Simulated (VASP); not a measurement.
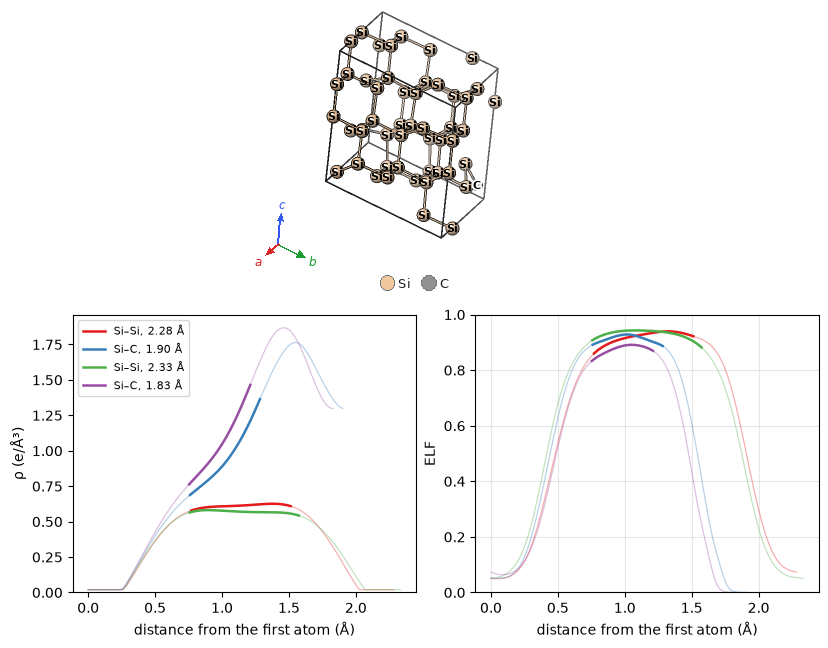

Figure. Si32C (cell with a defect). Valence pseudo-density and ELF along straight lines between neighbouring atoms. Thin, pale parts lie inside the atomic spheres. The structure is drawn too.

All numbers below come from Kohn-Sham DFT of a periodic cell, PBE, VASP PAW PBE potentials, recommended (VASP).

Core electrons are frozen (PAW), and the valence fields are smoothed inside the atomic spheres.

Q: What kind of bonding do the profiles show?

A: Si–Si (2.28 Å): ρ is about 0.61 e/Å³ halfway; the ELF peaks at about 0.95 between the atoms; a covalent bond.
Si–C (1.90 Å): ρ at the midpoint is about 0.84 e/Å³; the ELF peaks at about 0.95 between the atoms: a covalent bond.
Si–Si (2.33 Å): ρ at the midpoint is about 0.57 e/Å³; the ELF peaks at about 0.95 between the atoms; a shared electron pair.
Si–C (1.83 Å): the density is about 0.93 e/Å³ at the midpoint; the ELF peaks at about 0.90 between the atoms, as expected for a shared electron pair.

The PBE single point behind this (33 atoms in its input) took 6.5 min of wall time on one MPI rank of Intel Xeon 6975P-C (Granite Rapids). Command: `mpirun -np 1 vasp_std > vasp.out`. The host was shared, so the time is rough.
